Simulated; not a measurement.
# The band structure of WSe₂

Three layers of WSe₂, with a = 3.290 Å in the plane. The bands below were calculated with the PBE functional and spin–orbit coupling (a plane-wave cutoff of 300 eV and 12 × 12 × 1 k-points). Dots are the computed points. Zero is the top of the valence band.

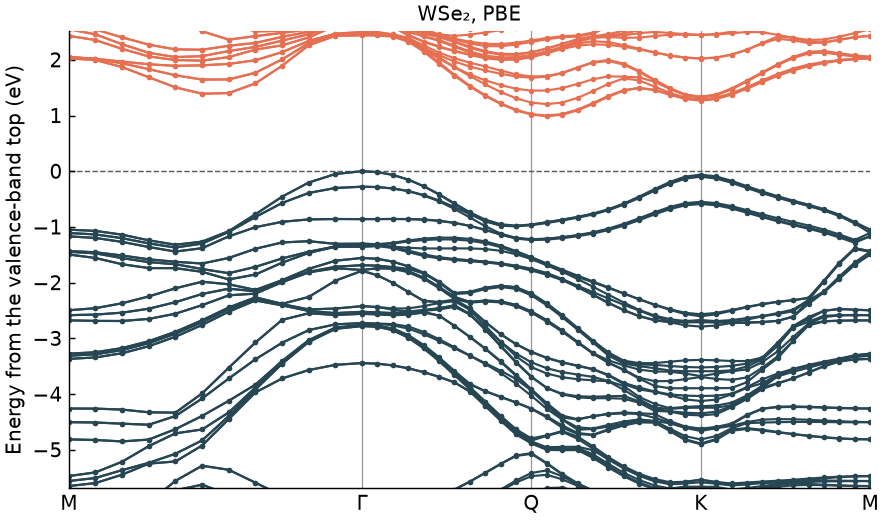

## Read from the plot

1. Where on the path does the valence band peak?
2. Where does the lowest empty state lie?
3. Is the gap on this path direct, and how large is it?

## Answers

1. At Γ.
2. Between Q and K (about 9 % of the way from Q).
3. Indirect, 0.99 eV; the smallest vertical gap is 1.33 eV.

PBE as a rule gives too small a gap, so the measured one is probably larger.

The run (SCF and bands, PBE+D3(BJ), spin-orbit, WSe2, 9 atoms, k-mesh 12×12×1, cutoff 300 eV) took 2.8 min on 4 threads of AMD EPYC 9B14 (Zen 4), shared host.
